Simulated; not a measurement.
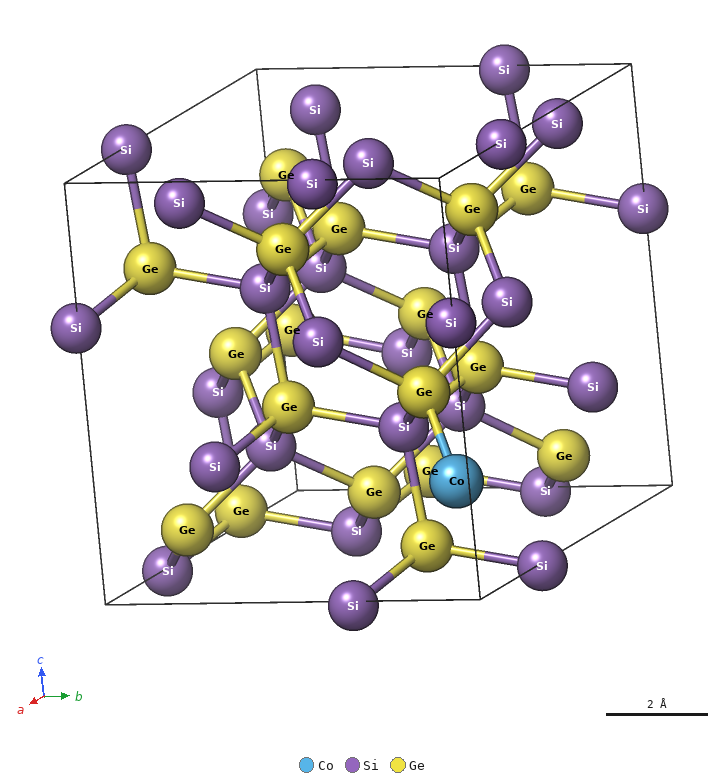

Fig. 1: The starting structure (ball-and-stick view of the cell of the calculation, seen slightly off an axis). An atom can appear more than once, as a periodic image.

## Run report: CoGe₁₈Si₁₇, geometry relaxation (part 1 of 4)

CoGe₁₈Si₁₇ (defect cell, 36 atoms in the cell), computed with DFT PBE, scalar-relativistic, plane waves, PAW, spin-polarised.

The structure derives from a Materials Project entry. It belongs to a series of runs on one base structure; here: Co on a Si site (b), charge +0, atoms relaxed at the host's cell. Figures and captions count atoms from 1; the log counts them from 0 in places.

Input:
```yaml
crystal:
  lattice:
    - [-5.9144535465, 3.4147113472, -6.5099938009]
    - [5.9144535465, 3.4147113472, -6.5099938009]
    - [0.0, -6.8294226944, -6.5099938009]
  atoms:
    - { symbol: Co, position: [0.931920871, 0.9306111356, 0.2632153356], spin: 3.0 }
    - { symbol: Si, position: [0.264009341, 0.9306760077, 0.9306760077] }
    - { symbol: Si, position: [0.5973426743, 0.264009341, 0.264009341] }
    - { symbol: Si, position: [0.264009341, 0.5973426743, 0.264009341] }
    - { symbol: Si, position: [0.9306760077, 0.264009341, 0.9306760077] }
    - { symbol: Si, position: [0.5973426743, 0.9306760077, 0.5973426743] }
    - { symbol: Si, position: [0.264009341, 0.264009341, 0.5973426743] }
    - { symbol: Si, position: [0.5973426743, 0.5973426743, 0.9306760077] }
    - { symbol: Si, position: [0.9306760077, 0.5973426743, 0.5973426743] }
    - { symbol: Si, position: [0.3195648966, 0.9862315632, 0.3195648966] }
    - { symbol: Si, position: [0.6528982299, 0.9862315632, 0.9862315632] }
    - { symbol: Si, position: [0.9862315632, 0.3195648966, 0.3195648966] }
    - { symbol: Si, position: [0.6528982299, 0.6528982299, 0.3195648966] }
    - { symbol: Si, position: [0.3195648966, 0.3195648966, 0.9862315632] }
    - { symbol: Si, position: [0.9862315632, 0.9862315632, 0.6528982299] }
    - { symbol: Si, position: [0.6528982299, 0.3195648966, 0.6528982299] }
    - { symbol: Si, position: [0.9862315632, 0.6528982299, 0.9862315632] }
    - { symbol: Si, position: [0.3195648966, 0.6528982299, 0.6528982299] }
    - { symbol: Ge, position: [0.0581796584, 0.0584359842, 0.3953360041] }
    - { symbol: Ge, position: [0.3887687701, 0.0554354368, 0.0554354368] }
    - { symbol: Ge, position: [0.7221021034, 0.3887687701, 0.3887687701] }
    - { symbol: Ge, position: [0.3887687701, 0.7221021034, 0.3887687701] }
    - { symbol: Ge, position: [0.0554354368, 0.3887687701, 0.0554354368] }
    - { symbol: Ge, position: [0.7221021034, 0.0554354368, 0.7221021034] }
    - { symbol: Ge, position: [0.3887687701, 0.3887687701, 0.7221021034] }
    - { symbol: Ge, position: [0.7221021034, 0.7221021034, 0.0554354368] }
    - { symbol: Ge, position: [0.0554354368, 0.7221021034, 0.7221021034] }
    - { symbol: Ge, position: [0.4443243257, 0.1109909923, 0.4443243257] }
    - { symbol: Ge, position: [0.7674170993, 0.1118962143, 0.1132310176] }
    - { symbol: Ge, position: [0.1109909923, 0.4443243257, 0.4443243257] }
    - { symbol: Ge, position: [0.780173021, 0.7843842326, 0.4354359768] }
    - { symbol: Ge, position: [0.4443243257, 0.4443243257, 0.1109909923] }
    - { symbol: Ge, position: [0.1109909923, 0.1109909923, 0.777657659] }
    - { symbol: Ge, position: [0.777657659, 0.4443243257, 0.777657659] }
    - { symbol: Ge, position: [0.1184397644, 0.7819021132, 0.1051994904] }
    - { symbol: Ge, position: [0.4443243257, 0.777657659, 0.777657659] }
  host:
    lattice:
      - [3.942969031, 0.0, 0.0]
      - [-1.9714845155, 3.4147113472, 0.0]
      - [0.0, 0.0, 6.5099938009]
    atoms:
      - { symbol: Si, position: [0.6666666667, 0.3333333333, 0.8746386437] }
      - { symbol: Si, position: [0.3333333333, 0.6666666667, 0.3746386437] }
      - { symbol: Ge, position: [0.6666666667, 0.3333333333, 0.5003603563] }
      - { symbol: Ge, position: [0.3333333333, 0.6666666667, 0.0003603563] }
basis:
  ecutwfc: 420
  xc_grid: 2
kpoints:
  mp_grid: { grid: [2, 2, 2], shift: [0.5, 0.5, 0.5] }
hamiltonian:
  xc: pbe
scf:
  occupations: { method: gaussian, width: 0.02 }
output:
  forces: true
  stress: false
  eigenvalues: true
  populations: true
  charged_corrections:
    defect_position: [0.93067601, 0.93067601, 0.26400934]
    epsilon: [[14.1614, 0.0, 0.0], [0.0, 14.1614, 0.0], [0.0, 0.0, 15.2747]]
  write_density: true
  write_potential: true
  elf: true
  volumetric_format: npy
magnetization:
  spin_polarized: true
relax:
  adjacent_minimum: "off"
  f_tol: 0.025
  max_steps: 45
```

Run on 4 threads of Intel Xeon @ 2.50GHz (Skylake/Cascade Lake), 192 GiB of memory available, shared host.

Run as:
```bash
dft run input.yaml --threads 4 --pin off --max-ram 10240MiB --backend cpu --events-out ev --progress --plain --runs-dir out
```

What the program printed:
```
Engine: dft, x86_64-unknown-linux-gnu
Pseudopotentials: kind: paw
Pseudopotential: Co, paw, valence charge 17, recommended cutoff 420 eV (normal), Co.paw
Pseudopotential: Si, paw, valence charge 4, recommended cutoff 420 eV (normal), Si.paw
Pseudopotential: Ge, paw, valence charge 14, recommended cutoff 420 eV (normal), Ge.paw
Functional definition: PBE
  parameter kappa = 0.804
  parameter beta = 0.06672455060314922
  exchange = pbe_x(kappa = kappa, mu = beta*pi^2/3)
  correlation = pbe_c(beta = beta)
Crystal: 36 atoms, lattice volume = 788.861 Å³
Basis set: ecut = 420 eV, 15405 PW (Γ), exchange–correlation on 128×128×128 points (8 copies of the dense FFT grid, shifted against one another)
Bands: 206, of which v1, the nominal top of the filled ones, is band 169 counted from 1 (168 counted from 0)
Symmetry: 1 space group operations
Space group: P1 (ITA 1), of the structure as read, at distance tolerance 9.2e-5 Å
Magnetic group: BNS 1.1 (UNI 1), of the structure as read, at distance tolerance 9.2e-5 Å
k-points: 4 of 8 (time reversal used)
Non-local potential: Co, projectors of the file, l = 0: 3, l = 1: 2, l = 2: 3, l = 3: 1
Non-local potential: Si, projectors of the file, l = 0: 2, l = 1: 2, l = 2: 2
Non-local potential: Ge, projectors of the file, l = 0: 2, l = 1: 2, l = 2: 3, l = 3: 1
PAW form: soft (Blöchl's): semilocal exchange-correlation on the pseudo side does not see the compensation charge
PAW one-centre angular grid: Co, 590 points (default); XC on 64 Gauss nodes
PAW one-centre angular grid: Si, 110 points (default); XC on 64 Gauss nodes
PAW one-centre angular grid: Ge, 590 points (default); XC on 64 Gauss nodes
Initial density: superposition of atomic densities (chi_scale 0.1, normalization cell)
Starting moments: Σ|m| = 3 μB on 1 of 36 sites
Initial wavefunctions: pseudopotential atomic-orbital guess
Functional: x = pbe(κ = 0.804, μ = 0.2195149727645171), c = pbe(β = 0.06672455060314922)
iter 1 solved again at ethr=2.90e-3 eV; its pass at ethr=3.10e-3 eV (dr2=9.77e0 eV) is discarded
SCF iter   1: F=—  HF=-93241.091592 eV  |F-HF|=—  |Δ(HF+E_count)|=         —  Δρ=2.04e-2 (↑1.98e-2 ↓2.04e-2)  dr2=9.82e0  dr2_m=3.59e-1  M=2.440 μB ∫|m|=2.988 μB  β_m=0.30  ethr=2.90e-3  ⟨swp⟩=1.8  Hψ=8061  notcnv=0
Mixer restart at iter 1: flushing history
preconditioner: auto → Resta (q_TF=auto, 2.368 Å⁻¹)  ε∞=2.7  [insulator: Δε(μ)=0.039 eV  Ē_g=18.135 eV  σ=0.020 eV  W_gap=0.83  n_scr=196 (ndim 8)  ℏωp=24.0 eV  f_vac=0.000  D(μ)=9.32/eV (n_scr^D=50)  ε∞_Penn≈2.7]
spin=Collinear: Resta preconditioning applied to the charge; magnetization (m = ρ↑ − ρ↓) channel mixes plain (no charge-response kernel on spin).
SCF iter   2: F=—  HF=-93240.685614 eV  |F-HF|=—  |Δ(HF+E_count)|=   4.06e-1  Δρ=1.74e-2 (↑1.50e-2 ↓1.74e-2)  dr2=5.71e0  dr2_m=4.53e-1  M=2.029 μB ∫|m|=2.794 μB  β_m=0.65  ethr=2.90e-3  ⟨swp⟩=1.0  Hψ=1648  notcnv=0
preconditioner: auto → Kerker (q_TF=auto, 2.368 Å⁻¹)  [metal: Δε(μ)=0.014 eV  Ē_g=7.760 eV  σ=0.020 eV  W_gap=0.35  n_scr=196 (ndim 8)  ℏωp=16.1 eV  f_vac=0.000  D(μ)=34.17/eV (n_scr^D=298)]
spin=Collinear: Kerker preconditioning applied to the charge; magnetization (m = ρ↑ − ρ↓) channel mixes plain (no charge-response kernel on spin).
SCF iter   3: F=—  HF=-93241.289563 eV  |F-HF|=—  |Δ(HF+E_count)|=   6.04e-1  Δρ=1.21e-2 (↑1.21e-2 ↓3.59e-3)  dr2=5.43e-1  dr2_m=3.32e-1  M=1.000 μB ∫|m|=2.465 μB  β_m=0.71  ethr=1.69e-3  ⟨swp⟩=3.1  Hψ=3470  notcnv=0  defer=115
SCF iter   4: F=—  HF=-93241.281755 eV  |F-HF|=—  |Δ(HF+E_count)|=   7.81e-3  Δρ=1.08e-2 (↑3.54e-3 ↓1.08e-2)  dr2=1.36e0  dr2_m=9.97e-2  M=1.000 μB ∫|m|=2.200 μB  β_m=0.71  ethr=1.61e-4  ⟨swp⟩=3.5  Hψ=3276  notcnv=0  defer=245
SCF iter   5: F=—  HF=-93241.222593 eV  |F-HF|=—  |Δ(HF+E_count)|=   5.92e-2  Δρ=4.79e-3 (↑4.79e-3 ↓2.06e-3)  dr2=2.07e-1  dr2_m=1.72e-2  M=1.000 μB ∫|m|=2.020 μB  β_m=0.67  ethr=1.61e-4  ⟨swp⟩=3.5  Hψ=3243  notcnv=0  defer=257
SCF iter   6: F=—  HF=-93241.231120 eV  |F-HF|=—  |Δ(HF+E_count)|=         —  Δρ=3.33e-3 (↑3.33e-3 ↓6.59e-4)  dr2=7.50e-2  dr2_m=1.66e-2  M=1.000 μB ∫|m|=1.897 μB  β_m=0.67  ethr=6.15e-5  ⟨swp⟩=2.4  Hψ=3195  notcnv=0  defer=259
preconditioner: auto → Resta (q_TF=auto, 2.368 Å⁻¹)  ε∞=2.7  [insulator: Δε(μ)=0.502 eV  Ē_g=18.186 eV  σ=0.020 eV  W_gap=1.00  n_scr=196 (ndim 8)  ℏωp=24.0 eV  f_vac=0.015  D(μ)=0.00/eV (n_scr^D=0)  ε∞_Penn≈2.7]
spin=Collinear: Resta preconditioning applied to the charge; magnetization (m = ρ↑ − ρ↓) channel mixes plain (no charge-response kernel on spin).
SCF iter   7: F=—  HF=-93241.234992 eV  |F-HF|=—  |Δ(HF+E_count)|=   3.87e-3  Δρ=1.22e-3 (↑1.22e-3 ↓7.52e-4)  dr2=2.32e-2  dr2_m=6.74e-4  M=1.000 μB ∫|m|=1.851 μB  β_m=0.77  ethr=2.23e-5  ⟨swp⟩=2.5  Hψ=3041  notcnv=0  defer=259
SCF iter   8: F=—  HF=-93241.236448 eV  |F-HF|=—  |Δ(HF+E_count)|=   1.46e-3  Δρ=4.09e-4 (↑8.95e-5 ↓4.09e-4)  dr2=1.05e-3  dr2_m=3.95e-4  M=1.000 μB ∫|m|=1.827 μB  β_m=0.81  ethr=6.87e-6  ⟨swp⟩=2.4  Hψ=3043  notcnv=0  defer=259
SCF iter   9: F=—  HF=-93241.236652 eV  |F-HF|=—  |Δ(HF+E_count)|=   2.04e-4  Δρ=2.89e-4 (↑1.06e-4 ↓2.89e-4)  dr2=9.24e-4  dr2_m=6.62e-5  M=1.000 μB ∫|m|=1.814 μB  β_m=0.91  ethr=3.13e-7  ⟨swp⟩=2.1  Hψ=2639  notcnv=0  defer=258
SCF iter  10: F=—  HF=-93241.236668 eV  |F-HF|=—  |Δ(HF+E_count)|=   1.59e-5  Δρ=3.77e-5 (↑3.77e-5 ↓2.62e-5)  dr2=5.07e-5  dr2_m=4.27e-6  M=1.000 μB ∫|m|=1.806 μB  β_m=0.76  ethr=2.74e-7  ⟨swp⟩=2.0  Hψ=2998  notcnv=0  defer=258
SCF iter  11: F=—  HF=-93241.236654 eV  |F-HF|=—  |Δ(HF+E_count)|=   1.36e-5  Δρ=4.07e-5 (↑1.08e-5 ↓4.07e-5)  dr2=1.94e-5  dr2_m=1.86e-6  M=1.000 μB ∫|m|=1.806 μB  β_m=0.80  ethr=1.50e-8  ⟨swp⟩=2.0  Hψ=2996  notcnv=0  defer=258
SCF iter  12: F=—  HF=-93241.236658 eV  |F-HF|=—  |Δ(HF+E_count)|=   4.04e-6  Δρ=8.73e-6 (↑8.73e-6 ↓6.42e-6)  dr2=1.72e-6  dr2_m=2.70e-8  M=1.000 μB ∫|m|=1.807 μB  β_m=0.78  ethr=5.77e-9  ⟨swp⟩=2.0  Hψ=1918  notcnv=0  defer=258
SCF iter  13: F=-93241.236658 eV  HF=-93241.236658 eV  |F-HF|=2.78e-7  |Δ(HF+E_count)|=   1.96e-7  Δρ=5.02e-6 (↑1.08e-6 ↓5.02e-6)  dr2=3.37e-7  dr2_m=4.29e-8  M=1.000 μB ∫|m|=1.806 μB  ethr=5.09e-10  ⟨swp⟩=13.2  Hψ=13910  notcnv=0
SCF 1 converged in 13 iterations: F = -93241.236658 eV  dr2 = 3.37e-7
  greatest PAW one-centre occupation: 1.002 electrons in one spin orbital (limit 2), on the Co atom at site 0 (counted from 0), in its partial waves of l = 1
relax step   1: F+E_penalty+E_count = -93241.23665792 eV  Δ(F+E_penalty+E_count) = +0.000e0 eV  max|allowed force component| = 1.213e0 eV/Å  Δτ_max = 0.0000 Å  (13 SCF iters, dr2 threshold 1.56e-5 eV, accepted)
Initial density: handed on by an earlier stage of this run
Starting moments: Σ|m| = 3 μB on 1 of 36 sites; this step starts from the density that it was given
Initial wavefunctions: those handed on with the density
iter 1 solved again at ethr=2.19e-5 eV; its pass at ethr=3.10e-3 eV (dr2=7.39e-2 eV) is discarded
SCF iter   1: F=—  HF=-93241.550524 eV  |F-HF|=—  |Δ(HF+E_count)|=         —  Δρ=3.22e-3 (↑3.22e-3 ↓2.18e-3)  dr2=7.69e-2  dr2_m=2.64e-2  M=1.000 μB ∫|m|=1.686 μB  β_m=0.65  ethr=2.19e-5  ⟨swp⟩=2.0  Hψ=5036  notcnv=0  defer=257
preconditioner: auto → Resta (q_TF=auto, 2.368 Å⁻¹)  ε∞=2.7  [insulator: Δε(μ)=0.471 eV  Ē_g=18.201 eV  σ=0.020 eV  W_gap=1.00  n_scr=196 (ndim 8)  ℏωp=24.0 eV  f_vac=0.019  D(μ)=0.00/eV (n_scr^D=0)  ε∞_Penn≈2.7]
spin=Collinear: Resta preconditioning applied to the charge; magnetization (m = ρ↑ − ρ↓) channel mixes plain (no charge-response kernel on spin).
SCF iter   2: F=—  HF=-93241.530568 eV  |F-HF|=—  |Δ(HF+E_count)|=   2.00e-2  Δρ=1.82e-3 (↑1.04e-3 ↓1.82e-3)  dr2=3.30e-2  dr2_m=2.37e-3  M=1.000 μB ∫|m|=1.690 μB  β_m=0.48  ethr=2.19e-5  ⟨swp⟩=2.9  Hψ=3057  notcnv=0  defer=257
SCF iter   3: F=—  HF=-93241.543498 eV  |F-HF|=—  |Δ(HF+E_count)|=   1.29e-2  Δρ=1.45e-3 (↑1.45e-3 ↓8.25e-4)  dr2=5.40e-3  dr2_m=7.32e-3  M=1.000 μB ∫|m|=1.648 μB  β_m=0.53  ethr=9.80e-6  ⟨swp⟩=3.0  Hψ=3183  notcnv=0  defer=257
SCF iter   4: F=—  HF=-93241.544280 eV  |F-HF|=—  |Δ(HF+E_count)|=   7.82e-4  Δρ=6.57e-4 (↑3.91e-4 ↓6.57e-4)  dr2=1.27e-3  dr2_m=1.93e-3  M=1.000 μB ∫|m|=1.623 μB  β_m=0.76  ethr=1.60e-6  ⟨swp⟩=2.0  Hψ=3116  notcnv=0  defer=257
SCF iter   5: F=—  HF=-93241.547545 eV  |F-HF|=—  |Δ(HF+E_count)|=   3.27e-3  Δρ=4.28e-4 (↑4.28e-4 ↓2.79e-4)  dr2=6.62e-4  dr2_m=8.33e-4  M=1.000 μB ∫|m|=1.585 μB  β_m=0.88  ethr=3.76e-7  ⟨swp⟩=3.0  Hψ=3176  notcnv=0  defer=257
SCF iter   6: F=—  HF=-93241.547838 eV  |F-HF|=—  |Δ(HF+E_count)|=   2.93e-4  Δρ=2.18e-4 (↑2.18e-4 ↓7.34e-5)  dr2=7.86e-4  dr2_m=5.67e-5  M=1.000 μB ∫|m|=1.559 μB  β_m=0.85  ethr=1.96e-7  ⟨swp⟩=2.5  Hψ=3122  notcnv=0  defer=257
SCF iter   7: F=—  HF=-93241.547721 eV  |F-HF|=—  |Δ(HF+E_count)|=   1.18e-4  Δρ=9.06e-5 (↑9.06e-5 ↓4.39e-5)  dr2=1.29e-4  dr2_m=4.99e-6  M=1.000 μB ∫|m|=1.556 μB  β_m=0.79  ethr=1.96e-7  ⟨swp⟩=2.0  Hψ=2404  notcnv=0  defer=257
SCF iter   8: F=—  HF=-93241.547718 eV  |F-HF|=—  |Δ(HF+E_count)|=   2.43e-6  Δρ=1.54e-5 (↑1.54e-5 ↓1.01e-5)  dr2=5.45e-6  dr2_m=1.57e-7  M=1.000 μB ∫|m|=1.558 μB  β_m=0.76  ethr=3.82e-8  ⟨swp⟩=2.0  Hψ=2996  notcnv=0  defer=257
SCF iter   9: F=-93241.547718 eV  HF=-93241.547720 eV  |F-HF|=1.47e-6  |Δ(HF+E_count)|=   1.49e-6  Δρ=8.46e-6 (↑3.35e-6 ↓8.46e-6)  dr2=1.57e-6  dr2_m=7.06e-8  M=1.000 μB ∫|m|=1.559 μB  ethr=1.62e-9  ⟨swp⟩=13.9  Hψ=13243  notcnv=0
SCF 2 converged in 9 iterations: F = -93241.547718 eV  dr2 = 1.57e-6
  greatest PAW one-centre occupation: 1.001 electrons in one spin orbital (limit 2), on the Co atom at site 0 (counted from 0), in its partial waves of l = 1
relax step   2: F+E_penalty+E_count = -93241.54771836 eV  Δ(F+E_penalty+E_count) = -3.111e-1 eV  max|allowed force component| = 4.237e-1 eV/Å  Δτ_max = 0.1368 Å  (9 SCF iters, dr2 threshold 9.20e-5 eV, accepted)
```

The PBE relaxation behind this (36 atoms in its input) took 5.4 min (wall time) on 4 threads of Intel Xeon Platinum 8259CL (Skylake/Cascade Lake). The machine was shared, so the time is rough. The program was a development build.
